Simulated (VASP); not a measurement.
# CoPdO2: structure and properties in VASP, part 5 of 6

What structure and properties does AM05 + U give CoPdO2, and how near are they to the measured ones? The start is a computed cell from the Materials Project.

VASP 6.6.1, plane waves and PAW; the level of theory is named at each step.

So far. Step 6 (Full relaxation (AM05 + U)): It ends with a largest force of 0.009 eV/Å and a pressure of -0.01 GPa. Step 7 (Second relaxation): It ends with a largest force of 0.009 eV/Å and a pressure of 0.07 GPa. The volume moved by under 0.01 %: the run met its threshold at the first step. The relaxed cell has a = 2.904, c = 17.713 Å (conventional setting).

### Step 8. Density, ELF and potential (AM05 + U)

Level of this step: AM05, DFT+U (Co d 4 eV), spin-polarised from a ferromagnetic start (one magnetic atom a cell); plane waves and PAW (Co, Pd, O) (VASP).

The relaxed cell gets a fresh self-consistent run, on a basis set for its own volume, to fix the density and to check the remaining stress.

INCAR reads:

```
SYSTEM = CoPdO2
PREC = Accurate
ENCUT = 520
EDIFF = 1E-06
NELM = 100
ISMEAR = 0
SIGMA = 0.05
LREAL = .FALSE.
ALGO = Normal
GGA = AM
NBANDS = 25
ISPIN = 2
MAGMOM = 2 0 0 0
LDAU = .TRUE.
LDAUTYPE = 2
LDAUL = 2 -1 -1
LDAUU = 4 0 0
LDAUJ = 0 0 0
LDAUPRINT = 1
LASPH = .TRUE.
LMAXMIX = 4
LORBIT = 11
LWAVE = .FALSE.
LCHARG = .TRUE.
ISIF = 2
LELF = .TRUE.
LVHAR = .TRUE.
```

POSCAR reads:

```
CoPdO2
1.0
    1.4520128731      0.8383200231      5.9041707492
   -1.4520128731      0.8383200231      5.9041707492
    0.0000000000     -1.6766400463      5.9041707492
Co Pd O
1 1 2
Direct
    0.5000000000      0.5000000000      0.5000000000
    0.0000000000      0.0000000000      0.0000000000
    0.8898373176      0.8898373176      0.8898373176
    0.1101626824      0.1101626824      0.1101626824
```

KPOINTS reads:

```
Automatic mesh
0
Gamma
11 11 11
0 0 0
```

The projector-augmented-wave data sets are Co, Pd and O (PBE family, release 64).

Launch:

```
$ mpirun -np 8 vasp_std
```

What it wrote:

```text
[banner, memory and clock lines left out]
running    8 mpi-ranks, on    1 nodes
 distrk:  each k-point on    8 cores,    1 groups
 distr:  one band on    1 cores,    8 groups

 POSCAR found type information on POSCAR CoPdO
 POSCAR found :  3 types and       4 ions
 [... a notice as in an earlier step ...]

 [... a notice as in an earlier step ...]

 LDA part: xc-table for (Slater+PW92), standard interpolation
|                                                                             |
|           W    W    AA    RRRRR   N    N  II  N    N   GGGG   !!!           |
|           W    W   A  A   R    R  NN   N  II  NN   N  G    G  !!!           |
|           W    W  A    A  R    R  N N  N  II  N N  N  G       !!!           |
|           W WW W  AAAAAA  RRRRR   N  N N  II  N  N N  G  GGG   !            |
|           WW  WW  A    A  R   R   N   NN  II  N   NN  G    G                |
|           W    W  A    A  R    R  N    N  II  N    N   GGGG   !!!           |
|                                                                             |
|     The number of bands has been changed from the values supplied in        |
|     The orbitals not found in the WAVECAR file will be initialized with     |
|     random numbers, which is usually adequate. For correlated               |
|     calculations, however, you should redo the groundstate calculation.     |
|     I found NBANDS = 25. Now, NBANDS = 32.                                  |
|                                                                             |

 POSCAR, INCAR and KPOINTS ok, starting setup
 FFT: planning ... GRIDC
 FFT: planning ... GRID_SOFT
 FFT: planning ... GRID
 WAVECAR not read
 entering main loop
       N       E                     dE             d eps       ncg     rms          rms(c)
DAV:   1     0.236657759205E+03    0.23666E+03   -0.13819E+04 18848   0.106E+03
DAV:   2    -0.970998950604E+01   -0.24637E+03   -0.22005E+03 19456   0.282E+02
DAV:   3    -0.276401165749E+02   -0.17930E+02   -0.17094E+02 22528   0.804E+01
DAV:   4    -0.278997121359E+02   -0.25960E+00   -0.25922E+00 21544   0.957E+00
DAV:   5    -0.279052355328E+02   -0.55234E-02   -0.55231E-02 25488   0.138E+00    0.338E+01
DAV:   6    -0.337422789624E+02   -0.58370E+01   -0.11188E+02 22624   0.116E+02    0.630E+01
DAV:   7    -0.236033231152E+02    0.10139E+02   -0.28431E+01 23016   0.703E+01    0.154E+01
DAV:   8    -0.237836790945E+02   -0.18036E+00   -0.71695E+00 22728   0.227E+01    0.156E+01
DAV:   9    -0.232518501469E+02    0.53183E+00   -0.69174E+00 25536   0.222E+01    0.749E+00
DAV:  10    -0.234835421171E+02   -0.23169E+00   -0.57291E-01 26040   0.102E+01    0.444E+00
DAV:  11    -0.235531294603E+02   -0.69587E-01   -0.87207E-02 24344   0.220E+00    0.354E+00
DAV:  12    -0.236557241980E+02   -0.10259E+00   -0.83597E-02 24072   0.347E+00    0.193E+00
DAV:  13    -0.237033459392E+02   -0.47622E-01   -0.26290E-02 25696   0.190E+00    0.101E+00
DAV:  14    -0.237192370978E+02   -0.15891E-01   -0.14835E-02 24896   0.133E+00    0.454E-01
DAV:  15    -0.237205282940E+02   -0.12912E-02   -0.28071E-03 23792   0.636E-01    0.265E-01
DAV:  16    -0.237213292644E+02   -0.80097E-03   -0.13987E-03 24896   0.404E-01    0.104E-01
DAV:  17    -0.237214155234E+02   -0.86259E-04   -0.16974E-04 24312   0.171E-01    0.501E-02
DAV:  18    -0.237214494001E+02   -0.33877E-04   -0.60414E-05 26288   0.834E-02    0.334E-02
DAV:  19    -0.237214577860E+02   -0.83859E-05   -0.20380E-05 25248   0.590E-02    0.268E-02
DAV:  20    -0.237214625121E+02   -0.47261E-05   -0.45393E-06 22736   0.300E-02    0.666E-03
DAV:  21    -0.237214631987E+02   -0.68660E-06   -0.92035E-07 16256   0.117E-02
   1 F= -.23721463E+02 E0= -.23720751E+02  d E =-.142352E-02  mag=     1.9921
```

Run time: 6 min. Hardware: 8 MPI ranks of Intel Xeon Platinum 8488C (Sapphire Rapids), shared host; peak memory 2 GiB.

Parts of OUTCAR (step 8):

```text
   k-points           NKPTS =    146   k-points in BZ     NKDIM =    146   number of bands    NBANDS=     32

   NELECT =      31.0000    total number of electrons

atom =   1  type =  1  l = 2

 onsite density matrix

spin component  1

  0.9374 -0.0000  0.0000  0.0359 -0.0000
 -0.0000  0.9305 -0.0000 -0.0000  0.0359
  0.0000 -0.0000  0.9772 -0.0000 -0.0000
  0.0359 -0.0000 -0.0000  0.9305  0.0000
 -0.0000  0.0359 -0.0000  0.0000  0.9374

spin component  2

  0.6276  0.0000 -0.0000  0.3411  0.0000
  0.0000  0.6118 -0.0000  0.0000  0.3411
 -0.0000 -0.0000  0.0546  0.0000 -0.0000
  0.3411  0.0000  0.0000  0.6118 -0.0000
  0.0000  0.3411 -0.0000 -0.0000  0.6276

 occupancies and eigenvectors

  o =  0.0546  v =  0.0000  0.0000  0.0000  0.0000  0.0000 -0.0000  0.0000 -1.0000  0.0000 -0.0000      0.0000  0.0000  0.0000  0.0000  0.0000  0.0000  0.0000  0.0000  0.0000  0.0000
  o =  0.2785  v =  0.0000  0.0000  0.0000  0.0000  0.0000  0.0000 -0.7152 -0.0000 -0.0000  0.6989      0.0000  0.0000  0.0000  0.0000  0.0000  0.0000  0.0000  0.0000  0.0000  0.0000
  o =  0.2785  v =  0.0000  0.0000  0.0000  0.0000  0.0000 -0.6989 -0.0000 -0.0000  0.7152  0.0000      0.0000  0.0000  0.0000  0.0000  0.0000  0.0000  0.0000  0.0000  0.0000  0.0000
  o =  0.8979  v =  0.0000  0.7402 -0.0000 -0.0000 -0.6724  0.0000  0.0000  0.0000  0.0000  0.0000      0.0000  0.0000  0.0000  0.0000  0.0000  0.0000  0.0000  0.0000  0.0000  0.0000
  o =  0.8979  v =  0.6724  0.0000 -0.0000 -0.7402  0.0000  0.0000  0.0000  0.0000  0.0000  0.0000      0.0000  0.0000  0.0000  0.0000  0.0000  0.0000  0.0000  0.0000  0.0000  0.0000
  o =  0.9609  v =  0.0000  0.0000  0.0000  0.0000  0.0000  0.0000  0.6989 -0.0000  0.0000  0.7152      0.0000  0.0000  0.0000  0.0000  0.0000  0.0000  0.0000  0.0000  0.0000  0.0000
  o =  0.9609  v =  0.0000  0.0000  0.0000  0.0000  0.0000 -0.7152  0.0000 -0.0000 -0.6989  0.0000      0.0000  0.0000  0.0000  0.0000  0.0000  0.0000  0.0000  0.0000  0.0000  0.0000
  o =  0.9699  v =  0.0000 -0.6724 -0.0000 -0.0000 -0.7402  0.0000  0.0000  0.0000  0.0000  0.0000      0.0000  0.0000  0.0000  0.0000  0.0000  0.0000  0.0000  0.0000  0.0000  0.0000
  o =  0.9699  v = -0.7402  0.0000 -0.0000 -0.6724  0.0000  0.0000  0.0000  0.0000  0.0000  0.0000      0.0000  0.0000  0.0000  0.0000  0.0000  0.0000  0.0000  0.0000  0.0000  0.0000
  o =  0.9772  v =  0.0000 -0.0000  1.0000 -0.0000 -0.0000  0.0000  0.0000  0.0000  0.0000  0.0000      0.0000  0.0000  0.0000  0.0000  0.0000  0.0000  0.0000  0.0000  0.0000  0.0000

 E-fermi :   6.9384

 spin component 1
 k-point     1 :       0.0000    0.0000    0.0000
  band No.  band energies     occupation
    ...
     12       4.5909      1.00000
     13       4.7783      1.00000
     14       4.7783      1.00000
     15       5.0290      1.00000
     16       5.0290      1.00000
     17       8.0090      0.00000
     18       8.0090      0.00000
     19      10.2901      0.00000
     20      13.3080      0.00000
     21      16.0003      0.00000
    ...

 k-point     2 :       0.0909    0.0000   -0.0000
  band No.  band energies     occupation
    ...
     12       4.6254      1.00000
     13       4.6471      1.00000
     14       4.7329      1.00000
     15       4.8557      1.00000
     16       5.2375      1.00000
     17       7.8061      0.00000
     18       7.9210      0.00000
     19      10.4605      0.00000
     20      13.7033      0.00000
     21      16.1877      0.00000
    ...

  Total        0.0350036      0.0350036     -0.0083275      0.0000000      0.0000000      0.0000000
  in kB        1.3005660      1.3005660     -0.3094086      0.0000000      0.0000000      0.0000000
  external PRESSURE =       0.7639078 kB  Pullay stress =       0.0000000 kB

 POSITION                                       TOTAL-FORCE (eV/Angst)
 -----------------------------------------------------------------------------------
      0.00000     -0.00000      8.85626         0.000000      0.000000      0.000000
      0.00000      0.00000      0.00000         0.000000     -0.000000      0.000000
      0.00000     -0.00000     15.76125         0.000000     -0.000000      0.009215
      0.00000     -0.00000      1.95126         0.000000      0.000000     -0.009215
 -----------------------------------------------------------------------------------
    total drift:                               -0.000000     -0.000000     -0.000000

  FREE ENERGIE OF THE ION-ELECTRON SYSTEM (eV)
  ---------------------------------------------------
  free  energy   TOTEN  =       -23.7214631987 eV

  energy  without entropy=      -23.7200396746  energy(sigma->0) =      -23.72075144

[... 10 parts as in an earlier step ...]

[... 12 further parts left out ...]
```

With spin, VASP writes an ELF for each channel.

Numbers from this step:

| Quantity | Value |
| --- | --- |
| SCF cycles | 21 |
| bands | 32 |
| pressure | 0.07639 GPa |

Valence electrons inside each PAW sphere by angular momentum. Sphere charges, by row:

```csv
atom,s (e),p (e),d (e),tot (e)
Co1,0.403,0.59,7.214,8.206
Pd2,0.472,0.503,8.426,9.401
O3,1.563,3.427,0,4.99
O4,1.563,3.427,0,4.99
```

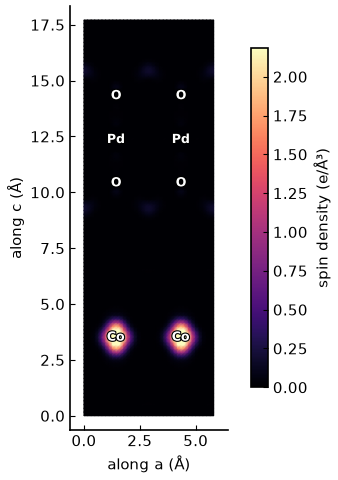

Spin density in the ac plane of the conventional cell at fractional y = 0.000, with atoms of Co and Pd and O within 0.2 Å of it. The map starts off the cell's origin, so that atoms lie inside it.

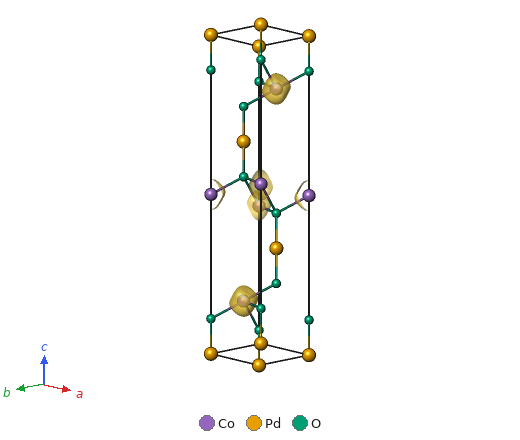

Surface of spin density = 0.41 e/Å³, which holds about 70 % of the integral of its size.

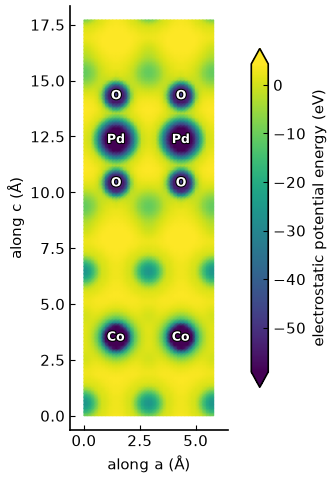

Electrostatic potential energy in the ac plane of the conventional cell at fractional y = 0.000, with atoms of Co and Pd and O within 0.2 Å of it. With pseudopotentials it is smooth inside the atoms' cores, unlike the true potential. The map starts off the cell's origin, so that atoms lie inside it.

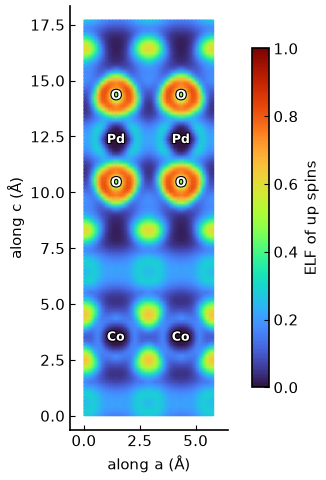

ELF of up spins in the ac plane of the conventional cell at fractional y = 0.000, with atoms of Co and Pd and O within 0.2 Å of it. It is the smooth field of the valence electrons, not physical close to the nuclei. The map starts off the cell's origin, so that atoms lie inside it.

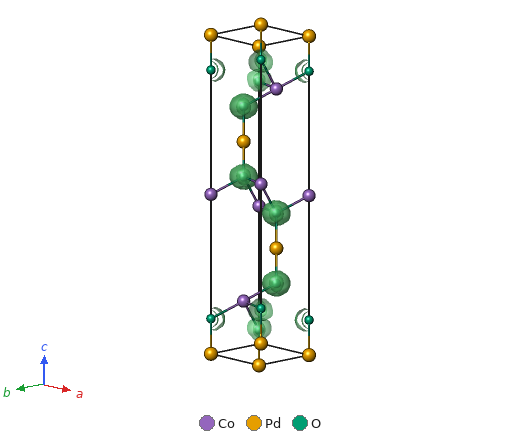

Surface of ELF of up spins = 0.75.

In this run the pressure is 0.08 GPa, small enough to go on.

### Step 9. Bands along the symmetry lines (AM05 + U)

This step: AM05, DFT+U (Co d 4 eV), spin-polarised from a ferromagnetic start; plane waves and PAW (Co, Pd, O) (VASP 6.6.1).

Levels along the symmetry lines show where the bands peak and cross; KPOINTS_OPT computes them in the converged potential.

INCAR, as its differences from that of step 8:

```diff
@@ -10,5 +10,5 @@
 GGA = AM
-NBANDS = 25
+NBANDS = 33
 ISPIN = 2
-MAGMOM = 2 0 0 0
+MAGMOM = 2.207 -0.084 -0.067 -0.067
 LDAU = .TRUE.
@@ -23,5 +23,3 @@
 LWAVE = .FALSE.
-LCHARG = .TRUE.
-ISIF = 2
-LELF = .TRUE.
-LVHAR = .TRUE.
+LCHARG = .FALSE.
+KPAR = 8
```

POSCAR is that of step 8.

KPOINTS is that of step 8.

KPOINTS_OPT reads:

```
Line mode
16
Line-mode
Reciprocal
  0.00000000   0.00000000   0.00000000 GAMMA
  0.50000000   0.00000000   0.00000000 L

  0.50000000   0.00000000   0.00000000 L
  0.50000000   0.18010702  -0.18010702 B1

  0.81989298   0.50000000   0.18010702 B
  0.50000000   0.50000000   0.50000000 Z

  0.50000000   0.50000000   0.50000000 Z
  0.00000000   0.00000000   0.00000000 GAMMA

  0.00000000   0.00000000   0.00000000 GAMMA
  0.34005351   0.00000000  -0.34005351 X

  0.65994649   0.34005351   0.00000000 Q
  0.50000000   0.50000000   0.00000000 F

  0.50000000   0.50000000   0.00000000 F
  0.65994649   0.65994649   0.18010702 P1

  0.65994649   0.65994649   0.18010702 P1
  0.50000000   0.50000000   0.50000000 Z

  0.50000000   0.00000000   0.00000000 L
  0.81989298   0.34005351   0.34005351 P
```

Launch:

```
$ mpirun -np 8 vasp_std
```

What it wrote:

```text
[... set-up lines as in an earlier step ...]
 entering main loop
       N       E                     dE             d eps       ncg     rms          rms(c)
DAV:   1     0.236627693342E+03    0.23663E+03   -0.13712E+04 19456   0.103E+03
DAV:   2    -0.944088647061E+01   -0.24607E+03   -0.21851E+03 20150   0.275E+02
DAV:   3    -0.279419810083E+02   -0.18501E+02   -0.17598E+02 23113   0.794E+01
DAV:   4    -0.282197939510E+02   -0.27781E+00   -0.27738E+00 22135   0.965E+00
[...]
DAV:  98    -0.229811107813E+02   -0.70160E-03   -0.35319E-04 22257   0.463E-01    0.235E-01
DAV:  99    -0.229807984784E+02    0.31230E-03   -0.73633E-05 24035   0.203E-01    0.218E-01
DAV: 100    -0.229797372063E+02    0.10613E-02   -0.99947E-04 22421   0.774E-01
 [... a notice as in an earlier step ...]

   1 F= -.22979737E+02 E0= -.22975149E+02  d E =-.917728E-02  mag=     2.5147
 Start KPOINTS_OPT (optional k-point list driver)
k-point batch [1-144\144]
       N       E                     dE             ncg
DAV:   1     0.422986657991E+05   -0.90889E+05    19112
DAV:   2     0.870359376796E+04   -0.33595E+05    19707
DAV:   3     0.610266526806E+04   -0.26009E+04    22778
DAV:   4     0.606022535452E+04   -0.42440E+02    22595
DAV:   5     0.605937220075E+04   -0.85315E+00    26046
DAV:   6     0.605933714971E+04   -0.35051E-01    26079
DAV:   7     0.605933653854E+04   -0.61117E-03    26151
DAV:   8     0.605933652359E+04   -0.14948E-04    17513
DAV:   9     0.605933652310E+04   -0.49248E-06    16455
```

The job ended after 30 min (8 MPI ranks; peak memory 6 GiB).

Parts of OUTCAR (step 9):

```text
atom =   1  type =  1  l = 2

 onsite density matrix

spin component  1

  0.9695 -0.0000 -0.0000  0.0087  0.0000
 -0.0000  0.9629 -0.0000  0.0000  0.0087
 -0.0000 -0.0000  0.9751  0.0000 -0.0000
  0.0087  0.0000  0.0000  0.9629  0.0000
  0.0000  0.0087 -0.0000  0.0000  0.9695

spin component  2

  0.4762 -0.0000 -0.0000  0.1546  0.0000
 -0.0000  0.4141 -0.0000 -0.0000  0.1546
 -0.0000 -0.0000  0.6275  0.0000 -0.0000
  0.1546 -0.0000  0.0000  0.4141 -0.0000
  0.0000  0.1546 -0.0000 -0.0000  0.4762

 occupancies and eigenvectors

  o =  0.2875  v =  0.0000  0.0000  0.0000  0.0000  0.0000  0.0000  0.7737 -0.0000 -0.0000 -0.6336      0.0000  0.0000  0.0000  0.0000  0.0000  0.0000  0.0000  0.0000  0.0000  0.0000
  o =  0.2875  v =  0.0000  0.0000  0.0000  0.0000  0.0000 -0.6336  0.0000 -0.0000  0.7737 -0.0000      0.0000  0.0000  0.0000  0.0000  0.0000  0.0000  0.0000  0.0000  0.0000  0.0000
  o =  0.6028  v =  0.0000  0.0000  0.0000  0.0000  0.0000 -0.0000  0.6336  0.0000 -0.0000  0.7737      0.0000  0.0000  0.0000  0.0000  0.0000  0.0000  0.0000  0.0000  0.0000  0.0000
  o =  0.6028  v =  0.0000  0.0000  0.0000  0.0000  0.0000  0.7737  0.0000  0.0000  0.6336  0.0000      0.0000  0.0000  0.0000  0.0000  0.0000  0.0000  0.0000  0.0000  0.0000  0.0000
  o =  0.6275  v =  0.0000  0.0000  0.0000  0.0000  0.0000 -0.0000 -0.0000  1.0000 -0.0000 -0.0000      0.0000  0.0000  0.0000  0.0000  0.0000  0.0000  0.0000  0.0000  0.0000  0.0000
  o =  0.9569  v =  0.0000  0.8241 -0.0000 -0.0000 -0.5664  0.0000  0.0000  0.0000  0.0000  0.0000      0.0000  0.0000  0.0000  0.0000  0.0000  0.0000  0.0000  0.0000  0.0000  0.0000
  o =  0.9569  v = -0.5664  0.0000 -0.0000  0.8241 -0.0000  0.0000  0.0000  0.0000  0.0000  0.0000      0.0000  0.0000  0.0000  0.0000  0.0000  0.0000  0.0000  0.0000  0.0000  0.0000
  o =  0.9751  v =  0.0000 -0.0000 -1.0000  0.0000 -0.0000  0.0000  0.0000  0.0000  0.0000  0.0000      0.0000  0.0000  0.0000  0.0000  0.0000  0.0000  0.0000  0.0000  0.0000  0.0000
  o =  0.9755  v =  0.0000 -0.5664  0.0000  0.0000 -0.8241  0.0000  0.0000  0.0000  0.0000  0.0000      0.0000  0.0000  0.0000  0.0000  0.0000  0.0000  0.0000  0.0000  0.0000  0.0000
  o =  0.9755  v =  0.8241  0.0000 -0.0000  0.5664  0.0000  0.0000  0.0000  0.0000  0.0000  0.0000      0.0000  0.0000  0.0000  0.0000  0.0000  0.0000  0.0000  0.0000  0.0000  0.0000

 spin component 1
 k-point     1 :       0.0000    0.0000    0.0000
  band No.  band energies     occupation
    ...
     12       4.5900      1.00000
     13       4.6017      1.00000
     14       4.6017      1.00000
     15       4.9293      1.00000
     16       4.9293      1.00000
     17       7.7198      0.00000
     18       7.7198      0.00000
     19      10.2559      0.00000
     20      13.3665      0.00000
     21      15.9703      0.00000
    ...

 k-point     2 :       0.0909    0.0000   -0.0000
  band No.  band energies     occupation
    ...
     12       4.4330      1.00000
     13       4.5408      1.00000
     14       4.7290      1.00000
     15       4.7545      1.00000
     16       5.1237      1.00000
     17       7.5302      0.00000
     18       7.6379      0.00000
     19      10.4221      0.00000
     20      13.7543      0.00000
     21      16.1499      0.00000
    ...

  Total       -0.7509000     -0.7509000      0.6109076      0.0000000     -0.0000000     -0.0000000
  in kB      -27.8998743    -27.8998743     22.6984221      0.0000000     -0.0000000     -0.0000000
  external PRESSURE =     -11.0337755 kB  Pullay stress =       0.0000000 kB

 POSITION                                       TOTAL-FORCE (eV/Angst)
 -----------------------------------------------------------------------------------
      0.00000     -0.00000      8.85626         0.000000     -0.000000      0.000000
      0.00000      0.00000      0.00000         0.000000      0.000000      0.000000
      0.00000     -0.00000     15.76125         0.000000     -0.000000      0.560136
      0.00000     -0.00000      1.95126         0.000000      0.000000     -0.560136
 -----------------------------------------------------------------------------------
    total drift:                               -0.000000     -0.000000     -0.000000

  FREE ENERGIE OF THE ION-ELECTRON SYSTEM (eV)
  ---------------------------------------------------
  free  energy   TOTEN  =       -22.9797372063 eV

  energy  without entropy=      -22.9705599219  energy(sigma->0) =      -22.97514856

 magnetization (x)
# of ion       s       p       d       tot
------------------------------------------
    1        0.011   0.021   2.415   2.448
    2        0.008   0.016  -0.111  -0.087
    3        0.015   0.053   0.000   0.068
    4        0.015   0.053   0.000   0.068
--------------------------------------------------
tot          0.050   0.143   2.305   2.497

[... 7 parts as in an earlier step ...]

[... 17 further parts left out ...]
[key lines of the parts left out:]
E-fermi :   6.9259
```

The electronic loop ended without reaching EDIFF, so its numbers are not used.

(Continued in part 6 of 6.)

[Lines on the potential files, build, host, timing and source positions are cut from VASP's logs without a mark.]

[Logs are printed without paths, hosts, clocks, repeated set-up lines and the standing remarks that a program may print on its own settings, such as how far it seeks lower states.]

[Hosts, paths, dates, database ids (printed as entryN), source tags and the programs' standing remarks are cut or masked in the printed files.]

[A measured line is paired with the nearest computed mode of its activity, which favours agreement.]

[In band tables of VASP the shares of atoms and orbitals are scaled to a sum of 1 inside the atoms' spheres.]
